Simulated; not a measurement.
# Where O_i (6-fold void) puts its levels in the gap of HfO2 (P2_1/c), part 2 of 2

Wanted: the transition levels of a self-interstitial in HfO2 (P2_1/c), from a cell of 96 host atoms with 1 O put in.

Place-levels on r2SCAN runs: charge-transition levels and formation energies with image-charge correction and potential alignment at the atomic sites; PAW set soft_1.

So far. Step 3 (Levels against the band edges, r2SCAN): Under r2SCAN the gap is 4.60 eV, (+1/0) 0.27, (0/−1) 1.93, (−1/−2) 1.31 eV; the steps are inverted, so the lowest state changes at (0/−2) 1.62 eV.

## 4. Effect of the sampling

The relaxations' own energies give the levels at their sampling, for comparison.

levels.relax_mesh.yaml reads:

```yaml
host:
  run: host.relax.run
  levels_from: { run: edges.relax.run }
states: [qm2.relax.run, qm2_M2.relax.run, qm1_M1.relax.run, q0.relax.run, q0_M2.relax.run, qp1_M1.relax.run]
chemical_potentials:
  O:
    energy: -565.989614
    dataset: <sha256 of the dataset>
```

Started as:

```console
$ dft place-levels levels.relax_mesh.yaml -- --threads 5 --pin off --max-ram 37683MiB
```

Numbers of over 12 decimals in the logs are rounded to 6 here.

What it wrote:

```text
(+1/0) 0.267 eV above the valence edge, 4.329 eV under the conduction edge
[...]
formation energy of charge +1: +1.444 eV with the Fermi level at the valence edge
formation energy of charge 0: +1.712 eV with the Fermi level at the valence edge
formation energy of charge -1: +3.636 eV with the Fermi level at the valence edge
formation energy of charge -2: +4.948 eV with the Fermi level at the valence edge
  edges by r2scan of host.levels_from (edges.relax.run), its mesh sampled to repeats of 30.69 Å (the valence edge +0.096 eV and the conduction edge -0.182 eV from those of the host's own run), gap 4.596 eV; the host is sampled to repeats of 14.56 Å
[... the lines on each state left out ...]
```

Run time: 0.31 s. Hardware: 5 threads of AMD EPYC 7R13 (Zen 3), shared host.

Levels between neighbouring charges, in eV above the valence top:

|  | gap (eV) | (+1/0) | (0/−1) | (−1/−2) |
| --- | --- | --- | --- | --- |
| one point at (¼, ¼, ¼) | 4.60 | 0.27 | 1.92 | 1.31 |
| a 2×2×2 shifted mesh | 4.60 | 0.27 | 1.93 | 1.31 |

Going from one point at (¼, ¼, ¼) to a 2×2×2 shifted mesh moves the levels that carry no band-filling term by up to 0.00 eV and formation energies against the elements by up to 0.00 eV.

## 5. place-levels, PBEsol

PBEsol on the same structure is run to see how far the result rests on the functional, though not on the errors that semilocal functionals share; the sampling changes too, to one point at (¼, ¼, ¼), so differences hold both changes.

qm2.pbesol/input.yaml reads:

```yaml
crystal:
  checkpoint: "../qm2.relax.run"
  host: checkpoint
total_charge: -2
basis:
  ecutwfc: 420
  xc_grid: 2
hamiltonian:
  xc: pbesol
  pseudopotentials: { kind: paw, paw: { folder: soft_1 }, xc_functional: pbe }
kpoints:
  mp_grid: { grid: [1, 1, 1], shift: [0.25, 0.25, 0.25] }
scf:
  occupations: { method: fermi_dirac, width: 0.01 }
  max_iter: 100
output:
  forces: true
  eigenvalues: true
  charged_corrections:
    epsilon: [[5.04, 0.0, 0.14], [0.0, 5.07, 0.0], [0.14, 0.0, 4.75]]
    static_epsilon: [[20.65, 0.0, 1.35], [0.0, 18.84, 0.0], [1.35, 0.0, 15.26]]
    defect_position: [0.434648, 0.235182, 0.483403]
  eigenstates: { localisation: true }
  populations: true
checkpoint:
  write: "../qm2.pbesol.run"
  compress: false
  write_wavefunctions: false
  write_every: 100000
```

It took 8.1 s on 1 × NVIDIA H100 80GB HBM3 with 5 threads; peak memory 1.6 GiB.

levels.pbesol.yaml reads:

```yaml
host:
  run: host.pbesol.run
states: [qm2.pbesol.run, qm2_M2.pbesol.run, qm1_M1.pbesol.run, q0.pbesol.run, q0_M2.pbesol.run, qp1_M1.pbesol.run]
geometry_from:
  qm2.pbesol.run: qm2.relax.run
  qm2_M2.pbesol.run: qm2_M2.relax.run
  qm1_M1.pbesol.run: qm1_M1.relax.run
  q0.pbesol.run: q0.relax.run
  q0_M2.pbesol.run: q0_M2.relax.run
  qp1_M1.pbesol.run: qp1_M1.relax.run
  host.pbesol.run: host.relax.run
chemical_potentials:
  O:
    energy: -558.291301
    dataset: <sha256 of the dataset>
```

Started as:

```console
$ dft place-levels levels.pbesol.yaml -- --threads 5 --pin off --max-ram 37683MiB
```

What it wrote:

```text
(+1/0) 0.140 eV above the valence edge, 3.842 eV under the conduction edge
[...]
formation energy of charge +1: +1.342 eV with the Fermi level at the valence edge
formation energy of charge 0: +1.482 eV with the Fermi level at the valence edge
formation energy of charge -1: +3.276 eV with the Fermi level at the valence edge
formation energy of charge -2: +4.308 eV with the Fermi level at the valence edge
  edges by pbesol, gap 3.982 eV; the host is sampled to repeats of 14.56 Å
[... the lines on each state left out ...]
```

It took 0.35 s on 5 threads.

Under PBEsol the gap is 3.98 eV, (+1/0) 0.14, (0/−1) 1.79, (−1/−2) 1.03 eV; the steps are inverted, so the lowest state changes at (0/−2) 1.41 eV.

## 6. Side by side

Levels between neighbouring charges, in eV above each run's own valence top:

|  | gap (eV) | (+1/0) | (0/−1) | (−1/−2) | GPU time a state at this stage (restarts are quicker than cold starts) |
| --- | --- | --- | --- | --- | --- |
| r2SCAN, 2×2×2 shifted mesh | 4.60 | 0.27 | 1.93 | 1.31 | 39 s |
| PBEsol on r2SCAN structures, (¼, ¼, ¼) | 3.98 | 0.14 | 1.79 | 1.03 | 19 s |

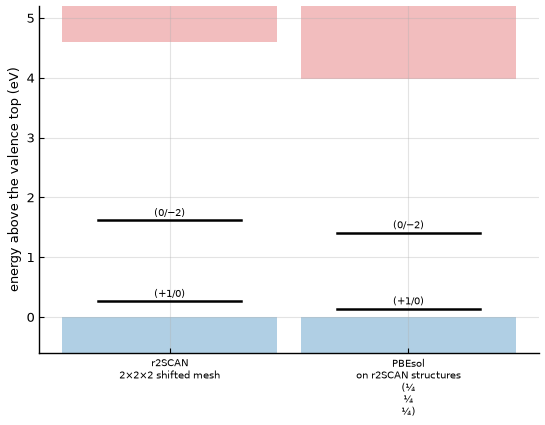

Levels between stable charges at each rung, each against its own band edges (shaded).

## 7. Outcome

```
gap of the host                                                          : 4.60 eV (r2SCAN)
level (plus 1/0)                                                         : 0.27 eV above the valence top
level (0/minus 1)                                                        : 1.93 eV above the valence top, not a change between lowest states
level (minus 1/minus 2)                                                  : 1.31 eV above the valence top, not a change between lowest states
level (0/minus 2)                                                        : 1.62 eV above the valence top
lowest of the charges placed, just above the valence top (0.02 eV)       : +1
lowest of the charges placed, just below the conduction bottom (0.02 eV) : −2
lowest formation energy at mid-gap of the charges run, Hf-rich           : 6.05 eV
lowest formation energy at mid-gap of the charges run, O-rich            : 0.35 eV
```

Of the charges placed (−2, −1, 0 and +1), the lowest changes at 0.27 eV (+1/0) and 1.62 eV (0/−2) above the valence top, in a gap of 4.60 eV. (0/−2) passes over charge −1, which lies 0.31 eV above the two there; a lower structure or spin state of it, if missed, would change that. Charges above +1 and below −2 were not placed, so these runs say nothing of levels that involve them. States placed: +1 at 1 μB; 0 at 0 μB and 2 μB; −1 at 1 μB; −2 at 0 μB and 2 μB. Other spin states or structures, where not listed, weren't placed. At charge 0 and +1 the atom put in ends up to 1.5 Å from its starting place, so the name tells the start alone and the levels can join different sites. Going from one point at (¼, ¼, ¼) to a 2×2×2 shifted mesh moves the levels that carry no band-filling term by up to 0.00 eV and formation energies against the elements by up to 0.00 eV. The program doubts the alignment of potentials for at least one state, a sign that the cell is small. Keep in mind: r2SCAN makes the gap too small and tends to spread out bound carriers; where a gas molecule sets a chemical potential or the host's formation energy, its binding is uncorrected; spin–orbit coupling, which can matter with heavy atoms, is left out.

[Logs are printed without paths, hosts, clocks, repeated set-up lines and the standing remarks that a program may print on its own settings, such as how far it seeks lower states.]

[Hosts, paths, dates, database ids (printed as entryN), source tags and the programs' standing remarks are cut or masked in the printed files.]

[Where a table of states has a column of steps, it counts the stored structures, which are thinned; the runs took as many ionic steps or more.]

[A defect's name tells the site on which it was built; relaxed atoms can leave that site.]

[For some hosts the program warned that the k-mesh of the response run may be too coarse for force constants and the static dielectric constant; such warnings are not shown here.]
